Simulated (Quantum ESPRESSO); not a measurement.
# CdSe: band edges against volume

How do the gap and the masses of CdSe follow its volume? The cell was relaxed beforehand at this level; its volume lies 2.6 % under that of the starting entry.

Program: Quantum ESPRESSO 7.5. Level of theory: DFT PBEsol, scalar-relativistic, plane waves, GBRV ultrasoft pseudopotentials. Results are calculated unless marked as measured.

## 1. Set-up

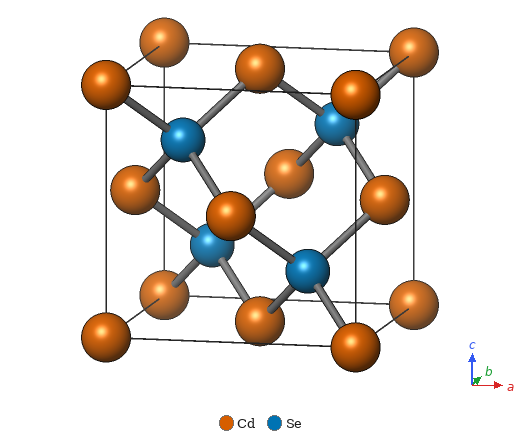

Start, viewed slightly off an axis; cadmium orange, selenium blue. This picture shows the conventional cell, with its axes. Bonds to atoms that aren't drawn are left out. Some periodic images of atoms are drawn too.

## 2. Ground state

The ground state of the cell from which the strained cells are made.

scf.in

```
&control
   calculation = 'scf'
   prefix = 'x'
   outdir = './tmp'
   pseudo_dir = './pseudo'
   tprnfor = .true.
   tstress = .true.
/
&system
   ibrav = 0
   nat = 2
   ntyp = 2
   ecutwfc = 40.0
   ecutrho = 240.0
   occupations = 'fixed'
   nbnd = 11
/
&electrons
   conv_thr = 1.0d-12
   mixing_beta = 0.7
   electron_maxstep = 100
/
ATOMIC_SPECIES
 Cd    112.4140  Cd.upf
 Se     78.9710  Se.upf
CELL_PARAMETERS angstrom
     0.000000000    3.042916498    3.042916498
     3.042916498    0.000000000    3.042916498
     3.042916498    3.042916498    0.000000000
ATOMIC_POSITIONS crystal
 Cd     0.000000000   0.000000000   0.000000000
 Se     0.250000000   0.250000000   0.250000000
K_POINTS automatic
 8 8 8 0 0 0
```

Command:

```
$ OMP_NUM_THREADS=1 mpirun -n 4 pw.x -nk 4 -in scf.in > scf.out
```

Output:

```text
Program PWSCF v.7.5

     This program is part of the open-source Quantum ESPRESSO suite
     for quantum simulation of materials; please cite
         "P. Giannozzi et al., J. Phys.:Condens. Matter 21 395502 (2009);
         "P. Giannozzi et al., J. Phys.:Condens. Matter 29 465901 (2017);
         "P. Giannozzi et al., J. Chem. Phys. 152 154105 (2020);
     in publications or presentations arising from this work. More details at

     Message from routine setup:
[...]
Computing stress (Cartesian axis) and pressure

     negative rho (up, down):  2.192E-02 0.000E+00
          total   stress  (Ry/bohr**3)                   (kbar)     P=       -0.62
  -0.00000421   0.00000000  -0.00000000           -0.62        0.00       -0.00
   0.00000000  -0.00000421  -0.00000000            0.00       -0.62       -0.00
  -0.00000000  -0.00000000  -0.00000421           -0.00       -0.00       -0.62

     Writing all to output data dir ./tmp/x.save/ :
     XML data file, charge density, pseudopotentials, collected wavefunctions

   JOB DONE.
[key lines of the parts left out:]
!    total energy              =    -157.87128341 Ry
convergence has been achieved in  13 iterations
```

Run time: 6.4 s. Hardware: 4 MPI ranks of Arm Neoverse V2, shared host; peak memory 0.08 GiB; 25 s of CPU time.

This step gave:

* free energy: -2147.9482 eV
* energy per atom: -1073.9741 eV
* volume per atom: 28.18 Å³
* pressure: -0.062 GPa
* gap on the ground-state mesh: 0.4486 eV

At this level the gap is 0.45 eV on the k-mesh of the self-consistent run, which can miss the band edges.

## 3. Cell, V/V0 = 1

The unstrained member of the series.

scf.in: that of step 2 with these lines changed.

```diff
@@ -14,7 +14,8 @@
    ecutrho = 240.0
-   occupations = 'fixed'
-   nbnd = 11
+   occupations = 'smearing'
+   smearing = 'gaussian'
+   degauss = 0.001
 /
 &electrons
-   conv_thr = 1.0d-12
+   conv_thr = 1.0d-10
    mixing_beta = 0.7
```

Output:

```text
[banner, memory and clock lines left out]
Program PWSCF v.7.5

     Message from routine setup:
     using ibrav=0 with symmetry is DISCOURAGED, use correct ibrav instead

     G-vector sticks info

     bravais-lattice index     =            0
     lattice parameter (alat)  =       8.1321  a.u.
     unit-cell volume          =     380.2741 (a.u.)^3
     number of atoms/cell      =            2
     number of atomic types    =            2
[...]
Computing stress (Cartesian axis) and pressure

     negative rho (up, down):  2.192E-02 0.000E+00
          total   stress  (Ry/bohr**3)                   (kbar)     P=       -0.59
  -0.00000399  -0.00000000  -0.00000000           -0.59       -0.00       -0.00
  -0.00000000  -0.00000399   0.00000000           -0.00       -0.59        0.00
  -0.00000000   0.00000000  -0.00000399           -0.00        0.00       -0.59

     XML data file, charge density, pseudopotentials, collected wavefunctions
[key lines of the parts left out:]
!    total energy              =    -157.87128341 Ry
the Fermi energy is     5.3424 ev
convergence has been achieved in  11 iterations
```

Elapsed: 5.8 s, on 4 MPI ranks; peak memory 0.08 GiB.

The pressure is -0.06 GPa.

The run ends at a pressure of -0.06 GPa.

## 4. Band edges, V/V0 = 1

The curvature is taken from levels at small steps around each extremum, in 13 directions and at two step lengths.

bands.in

```
&control
  verbosity = 'high'
   calculation = 'bands'
   prefix = 'x'
   outdir = './tmp'
   pseudo_dir = './pseudo'
/
&system
  nbnd = 17
   ibrav = 0
   nat = 2
   ntyp = 2
   ecutwfc = 40.0
   ecutrho = 240.0
   occupations = 'smearing'
   smearing = 'gaussian'
   degauss = 0.001
/
&electrons
  diago_full_acc = .true.
  diago_thr_init = 1.0d-9
   conv_thr = 1.0d-10
   mixing_beta = 0.7
   electron_maxstep = 100
/
ATOMIC_SPECIES
 Cd    112.4140  Cd.upf
 Se     78.9710  Se.upf
CELL_PARAMETERS angstrom
     0.000000000    3.042916498    3.042916498
     3.042916498    0.000000000    3.042916498
     3.042916498    3.042916498    0.000000000
ATOMIC_POSITIONS crystal
 Cd     0.000000000   0.000000000   0.000000000
 Se     0.250000000   0.250000000   0.250000000
K_POINTS crystal
 106
   0.000000000  0.000000000  0.000000000 1
   0.000000000  0.003874362  0.003874362 1
   0.003874362  0.000000000  0.003874362 1
   0.003874362  0.003874362  0.000000000 1
   0.002739587  0.002739587  0.005479175 1
  -0.002739587  0.002739587  0.000000000 1
   0.002739587  0.005479175  0.002739587 1
  -0.002739587  0.000000000  0.002739587 1
      [... 98 more points cut here ...]
```

Command:

```
$ OMP_NUM_THREADS=1 mpirun -n 4 pw.x -nk 4 -in bands.in > bands.out
```

Output:

```text
[banner, memory and clock lines left out]
Program PWSCF v.7.5

     Atomic positions and unit cell read from directory:
     ./tmp/x.save/

     Message from routine setup:
     using ibrav=0 with symmetry is DISCOURAGED, use correct ibrav instead

     G-vector sticks info

     bravais-lattice index     =            0
     lattice parameter (alat)  =       8.1321  a.u.
     unit-cell volume          =     380.2741 (a.u.)^3
     number of atoms/cell      =            2
     number of atomic types    =            2
     number of electrons       =        18.00
[...]
k = 0.0055-0.0000 0.0000 (  1639 PWs)   bands (ev):

    -7.4667  -2.7240  -2.7240  -2.7240  -2.3435  -2.3435   5.1691   5.1740
[...]
17.0952

          k =-0.0000 0.0055 0.0000 (  1639 PWs)   bands (ev):

[...]
17.0952

          k = 0.0000-0.0000 0.0055 (  1639 PWs)   bands (ev):

[...]
17.0952

     [... levels at further points cut ...]
          k = 0.0119-0.0119-0.0119 (  1639 PWs)   bands (ev):

    -7.4657  -2.7237  -2.7237  -2.7232  -2.3435  -2.3435   5.1046   5.1718
     5.1718   5.6890  11.0031  11.0143  11.0143  14.7552  16.2603  16.2603
    17.0732

     XML data file, pseudopotentials, collected wavefunctions
```

The job ended after 16 s (4 MPI ranks; peak memory 0.08 GiB).

Principal masses from central differences at 0.008 and 0.03 1/Å; none where several bands meet, where no mass tensor could be fitted or where the gap at the point is too small for a parabola; 0.04 and 0.08 1/Å away from Γ, extrapolated to zero step, since the plane-wave count jumps with k. Band extrema:

```tsv
band	point	k1	k2	k3	valleys in the zone	degeneracy	E - E_VBM (eV)	direct gap there (eV)	m1 (m_e)	m2 (m_e)	m3 (m_e)	DOS mass of one valley (m_e)	conductivity mass (m_e)	non-parabolicity (1/eV)
conduction	Γ	0	0	0	1	1	0.4486	0.4486	0.0455	0.0455	0.0455	0.0455	0.0455	2.1
valence	Γ	0	0	0	1	3	0	0.4486	-	-	-	-	-	-
```

The gap is 0.449 eV. Spin–orbit coupling, left out, would remix the top valence bands.

## 5. Cell, V/V0 = 0.98

The volume is imposed; shape and ions relax where symmetry leaves them free.

The cell differs from the one that the last finished run ended in (a 4.303 → 4.274 Å, b 4.303 → 4.274 Å, c 4.303 → 4.274 Å).

scf.in: that of step 3 with these lines changed.

```diff
@@ -27,5 +27,5 @@
 CELL_PARAMETERS angstrom
-     0.000000000    3.042916498    3.042916498
-     3.042916498    0.000000000    3.042916498
-     3.042916498    3.042916498    0.000000000
+     0.000000000    3.022493624    3.022493624
+     3.022493624    0.000000000    3.022493624
+     3.022493624    3.022493624    0.000000000
 ATOMIC_POSITIONS crystal
```

Command:

```
$ OMP_NUM_THREADS=1 mpirun -n 4 pw.x -nk 4 -in scf.in > scf.out
```

Output:

```text
[banner, memory and clock lines left out]
Program PWSCF v.7.5

     Message from routine setup:
     using ibrav=0 with symmetry is DISCOURAGED, use correct ibrav instead

     G-vector sticks info

     bravais-lattice index     =            0
     lattice parameter (alat)  =       8.0775  a.u.
     unit-cell volume          =     372.6686 (a.u.)^3
     number of atoms/cell      =            2
     number of atomic types    =            2
[...]
Computing stress (Cartesian axis) and pressure

     negative rho (up, down):  2.289E-02 0.000E+00
          total   stress  (Ry/bohr**3)                   (kbar)     P=       10.54
   0.00007162   0.00000000   0.00000000           10.54        0.00        0.00
   0.00000000   0.00007162   0.00000000            0.00       10.54        0.00
   0.00000000   0.00000000   0.00007162            0.00        0.00       10.54

     XML data file, charge density, pseudopotentials, collected wavefunctions
[key lines of the parts left out:]
!    total energy              =    -157.87092870 Ry
the Fermi energy is     5.6100 ev
convergence has been achieved in  11 iterations
```

It took 5.7 s on 4 MPI ranks; peak memory 0.18 GiB.

The pressure is 1.05 GPa.

The run ends at a pressure of 1.05 GPa.

## 6. Band edges, V/V0 = 0.98

bands.in

```
&control
  verbosity = 'high'
   calculation = 'bands'
   prefix = 'x'
   outdir = './tmp'
   pseudo_dir = './pseudo'
/
&system
  nbnd = 17
   ibrav = 0
   nat = 2
   ntyp = 2
   ecutwfc = 40.0
   ecutrho = 240.0
   occupations = 'smearing'
   smearing = 'gaussian'
   degauss = 0.001
/
&electrons
  diago_full_acc = .true.
  diago_thr_init = 1.0d-9
   conv_thr = 1.0d-10
   mixing_beta = 0.7
   electron_maxstep = 100
/
ATOMIC_SPECIES
 Cd    112.4140  Cd.upf
 Se     78.9710  Se.upf
CELL_PARAMETERS angstrom
     0.000000000    3.022493624    3.022493624
     3.022493624    0.000000000    3.022493624
     3.022493624    3.022493624    0.000000000
ATOMIC_POSITIONS crystal
 Cd     0.000000000   0.000000000   0.000000000
 Se     0.250000000   0.250000000   0.250000000
K_POINTS crystal
 106
   0.000000000  0.000000000  0.000000000 1
   0.000000000  0.003848358  0.003848358 1
   0.003848358  0.000000000  0.003848358 1
   0.003848358  0.003848358  0.000000000 1
   0.002721200  0.002721200  0.005442401 1
  -0.002721200  0.002721200  0.000000000 1
   0.002721200  0.005442401  0.002721200 1
  -0.002721200  0.000000000  0.002721200 1
      [... 98 more points cut here ...]
```

Command:

```
$ OMP_NUM_THREADS=1 mpirun -n 4 pw.x -nk 4 -in bands.in > bands.out
```

Output:

```text
[banner, memory and clock lines left out]
Program PWSCF v.7.5

     Atomic positions and unit cell read from directory:
     ./tmp/x.save/

     Message from routine setup:
     using ibrav=0 with symmetry is DISCOURAGED, use correct ibrav instead

     G-vector sticks info

     bravais-lattice index     =            0
     lattice parameter (alat)  =       8.0775  a.u.
     unit-cell volume          =     372.6686 (a.u.)^3
     number of atoms/cell      =            2
     number of atomic types    =            2
     number of electrons       =        18.00
[...]
k = 0.0054 0.0000-0.0000 (  1639 PWs)   bands (ev):

    -7.3324  -2.5457  -2.5457  -2.5457  -2.1428  -2.1428   5.4215   5.4260
[...]
17.3825

          k = 0.0000 0.0054-0.0000 (  1639 PWs)   bands (ev):

[...]
17.3825

          k =-0.0000 0.0000 0.0054 (  1639 PWs)   bands (ev):

[...]
17.3825

     [... levels at further points cut ...]
          k = 0.0118-0.0118-0.0118 (  1624 PWs)   bands (ev):

    -7.3314  -2.5453  -2.5453  -2.5449  -2.1428  -2.1428   5.3596   5.4238
     5.4238   5.9759  11.2530  11.2640  11.2640  15.0867  16.5593  16.5593
    17.3607

     XML data file, pseudopotentials, collected wavefunctions
```

Run time: 15 s. Hardware: 4 MPI ranks; peak memory 0.18 GiB.

Principal masses from central differences at 0.008 and 0.03 1/Å; none where several bands meet, where no mass tensor could be fitted or where the gap at the point is too small for a parabola; 0.04 and 0.08 1/Å away from Γ, extrapolated to zero step, since the plane-wave count jumps with k. Band extrema:

```tsv
band	point	k1	k2	k3	valleys in the zone	degeneracy	E - E_VBM (eV)	direct gap there (eV)	m1 (m_e)	m2 (m_e)	m3 (m_e)	DOS mass of one valley (m_e)	conductivity mass (m_e)	non-parabolicity (1/eV)
conduction	Γ	0	0	0	1	1	0.4865	0.4865	0.0483	0.0483	0.0483	0.0483	0.0483	1.9
valence	Γ	0	0	0	1	3	0	0.4865	-	-	-	-	-	-
```

The gap is 0.486 eV, +38 meV against the first member of the series.

## 7. Cell, V/V0 = 1.02

The cell differs from the one that the last finished run ended in (a 4.274 → 4.332 Å, b 4.274 → 4.332 Å, c 4.274 → 4.332 Å).

scf.in: that of step 5 with these lines changed.

```diff
@@ -27,5 +27,5 @@
 CELL_PARAMETERS angstrom
-     0.000000000    3.022493624    3.022493624
-     3.022493624    0.000000000    3.022493624
-     3.022493624    3.022493624    0.000000000
+     0.000000000    3.063068850    3.063068850
+     3.063068850    0.000000000    3.063068850
+     3.063068850    3.063068850    0.000000000
 ATOMIC_POSITIONS crystal
```

Command:

```
$ OMP_NUM_THREADS=1 mpirun -n 4 pw.x -nk 4 -in scf.in > scf.out
```

Output:

```text
[banner, memory and clock lines left out]
Program PWSCF v.7.5

     Message from routine setup:
     using ibrav=0 with symmetry is DISCOURAGED, use correct ibrav instead

     G-vector sticks info

     bravais-lattice index     =            0
     lattice parameter (alat)  =       8.1860  a.u.
     unit-cell volume          =     387.8795 (a.u.)^3
     number of atoms/cell      =            2
     number of atomic types    =            2
[...]
Computing stress (Cartesian axis) and pressure

     negative rho (up, down):  2.200E-02 0.000E+00
          total   stress  (Ry/bohr**3)                   (kbar)     P=      -10.54
  -0.00007166  -0.00000000  -0.00000000          -10.54       -0.00       -0.00
  -0.00000000  -0.00007166  -0.00000000           -0.00      -10.54       -0.00
   0.00000000  -0.00000000  -0.00007166            0.00       -0.00      -10.54

     XML data file, charge density, pseudopotentials, collected wavefunctions
[key lines of the parts left out:]
!    total energy              =    -157.87109121 Ry
the Fermi energy is     5.0846 ev
convergence has been achieved in  11 iterations
```

Run time: 6.5 s. Hardware: 4 MPI ranks; peak memory 0.18 GiB; 26 s of CPU time.

The pressure is -1.05 GPa.

The run ends at a pressure of -1.05 GPa.

## 8. Band edges, V/V0 = 1.02

bands.in

```
&control
  verbosity = 'high'
   calculation = 'bands'
   prefix = 'x'
   outdir = './tmp'
   pseudo_dir = './pseudo'
/
&system
  nbnd = 17
   ibrav = 0
   nat = 2
   ntyp = 2
   ecutwfc = 40.0
   ecutrho = 240.0
   occupations = 'smearing'
   smearing = 'gaussian'
   degauss = 0.001
/
&electrons
  diago_full_acc = .true.
  diago_thr_init = 1.0d-9
   conv_thr = 1.0d-10
   mixing_beta = 0.7
   electron_maxstep = 100
/
ATOMIC_SPECIES
 Cd    112.4140  Cd.upf
 Se     78.9710  Se.upf
CELL_PARAMETERS angstrom
     0.000000000    3.063068850    3.063068850
     3.063068850    0.000000000    3.063068850
     3.063068850    3.063068850    0.000000000
ATOMIC_POSITIONS crystal
 Cd     0.000000000   0.000000000   0.000000000
 Se     0.250000000   0.250000000   0.250000000
K_POINTS crystal
 106
   0.000000000  0.000000000  0.000000000 1
   0.000000000  0.003900020  0.003900020 1
   0.003900020  0.000000000  0.003900020 1
   0.003900020  0.003900020  0.000000000 1
   0.002757731  0.002757731  0.005515462 1
  -0.002757731  0.002757731  0.000000000 1
   0.002757731  0.005515462  0.002757731 1
  -0.002757731  0.000000000  0.002757731 1
      [... 98 more points cut here ...]
```

Command:

```
$ OMP_NUM_THREADS=1 mpirun -n 4 pw.x -nk 4 -in bands.in > bands.out
```

Output:

```text
[banner, memory and clock lines left out]
Program PWSCF v.7.5

     Atomic positions and unit cell read from directory:
     ./tmp/x.save/

     Message from routine setup:
     using ibrav=0 with symmetry is DISCOURAGED, use correct ibrav instead

     G-vector sticks info

     bravais-lattice index     =            0
     lattice parameter (alat)  =       8.1860  a.u.
     unit-cell volume          =     387.8795 (a.u.)^3
     number of atoms/cell      =            2
     number of atomic types    =            2
     number of electrons       =        18.00
[...]
k = 0.0055 0.0000-0.0000 (  1639 PWs)   bands (ev):

    -7.5966  -2.8972  -2.8972  -2.8972  -2.5379  -2.5379   4.9279   4.9331
[...]
16.8183

          k = 0.0000 0.0055-0.0000 (  1639 PWs)   bands (ev):

[...]
16.8183

          k =-0.0000 0.0000 0.0055 (  1639 PWs)   bands (ev):

[...]
16.8183

     [... levels at further points cut ...]
          k = 0.0119-0.0119-0.0119 (  1654 PWs)   bands (ev):

    -7.5956  -2.8970  -2.8970  -2.8965  -2.5380  -2.5380   4.8605   4.9310
     4.9310   5.4142  10.7626  10.7739  10.7739  14.4366  15.9729  15.9729
    16.7962

     XML data file, pseudopotentials, collected wavefunctions
```

Elapsed: 16 s, on 4 MPI ranks; peak memory 0.18 GiB.

Principal masses from central differences at 0.008 and 0.03 1/Å; none where several bands meet, where no mass tensor could be fitted or where the gap at the point is too small for a parabola; 0.04 and 0.08 1/Å away from Γ, extrapolated to zero step, since the plane-wave count jumps with k. Band extrema:

```tsv
band	point	k1	k2	k3	valleys in the zone	degeneracy	E - E_VBM (eV)	direct gap there (eV)	m1 (m_e)	m2 (m_e)	m3 (m_e)	DOS mass of one valley (m_e)	conductivity mass (m_e)	non-parabolicity (1/eV)
conduction	Γ	0	0	0	1	1	0.4113	0.4113	0.0425	0.0425	0.0425	0.0425	0.0425	2.3
valence	Γ	0	0	0	1	3	0	0.4113	-	-	-	-	-	-
```

The gap is 0.411 eV, -37 meV against the first member of the series.

## 9. Cell, V/V0 = 0.96

The cell differs from the one that the last finished run ended in (a 4.332 → 4.245 Å, b 4.332 → 4.245 Å, c 4.332 → 4.245 Å).

scf.in: that of step 7 with these lines changed.

```diff
@@ -27,5 +27,5 @@
 CELL_PARAMETERS angstrom
-     0.000000000    3.063068850    3.063068850
-     3.063068850    0.000000000    3.063068850
-     3.063068850    3.063068850    0.000000000
+     0.000000000    3.001790963    3.001790963
+     3.001790963    0.000000000    3.001790963
+     3.001790963    3.001790963    0.000000000
 ATOMIC_POSITIONS crystal
```

Command:

```
$ OMP_NUM_THREADS=1 mpirun -n 4 pw.x -nk 4 -in scf.in > scf.out
```

Output:

```text
[banner, memory and clock lines left out]
Program PWSCF v.7.5

     Message from routine setup:
     using ibrav=0 with symmetry is DISCOURAGED, use correct ibrav instead

     G-vector sticks info

     bravais-lattice index     =            0
     lattice parameter (alat)  =       8.0222  a.u.
     unit-cell volume          =     365.0631 (a.u.)^3
     number of atoms/cell      =            2
     number of atomic types    =            2
[...]
Computing stress (Cartesian axis) and pressure

     negative rho (up, down):  2.275E-02 0.000E+00
          total   stress  (Ry/bohr**3)                   (kbar)     P=       22.98
   0.00015624  -0.00000000  -0.00000000           22.98       -0.00       -0.00
  -0.00000000   0.00015624   0.00000000           -0.00       22.98        0.00
  -0.00000000   0.00000000   0.00015624           -0.00        0.00       22.98

     XML data file, charge density, pseudopotentials, collected wavefunctions
[key lines of the parts left out:]
!    total energy              =    -157.86996102 Ry
the Fermi energy is     5.8878 ev
convergence has been achieved in  11 iterations
```

Elapsed: 5.8 s, on 4 MPI ranks; peak memory 0.18 GiB; 23 s of CPU time.

The pressure is 2.30 GPa.

The run ends at a pressure of 2.30 GPa.

(Part 1 of 3 ends here.)

[Launcher and loader lines and one remark on files are left out of these logs.]

[Logs are printed without paths, hosts, clocks, repeated set-up lines and the standing remarks that a program may print on its own settings, such as how far it seeks lower states.]

[Hosts, paths, dates, database ids (printed as entryN), source tags and the programs' standing remarks are cut or masked in the printed files.]
